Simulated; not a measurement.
# Magnetic order in a calculation of Ba₂CuTeO₆

Ba₂CuTeO₆ in the triclinic space group P1̄. Collinear spins, PBEsol+U. Red arrows stand for moments up, blue ones for moments down; the arrows' direction in space is only a way to draw them. Other atoms are drawn small. Thin lines mark a cell that repeats in the calculation.

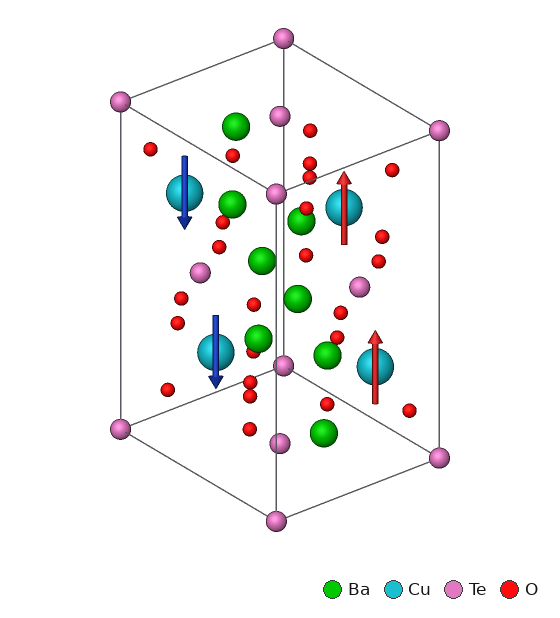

The Cu atoms carry 0.62 μB each, as the program attributes them to the atoms. Counted once each, as many moments point up as down, so the order is antiferromagnetic. Seen from any one Cu atom, the one Cu at 5.31 Å is parallel; of the 2 Cu at 5.40 Å, 1 is parallel and 1 antiparallel; the one Cu at 5.47 Å is parallel. One run doesn't tell whether another order has a lower energy.

The run (SCF, PBEsol+U, spin-polarised, Ba2CuTeO6, 40 atoms, k-mesh 3×6×4, cutoff 420 eV) took 7.8 s on 1 × NVIDIA GB200 (shared by up to 2 runs) with 32 threads of Arm Neoverse V2, shared host.
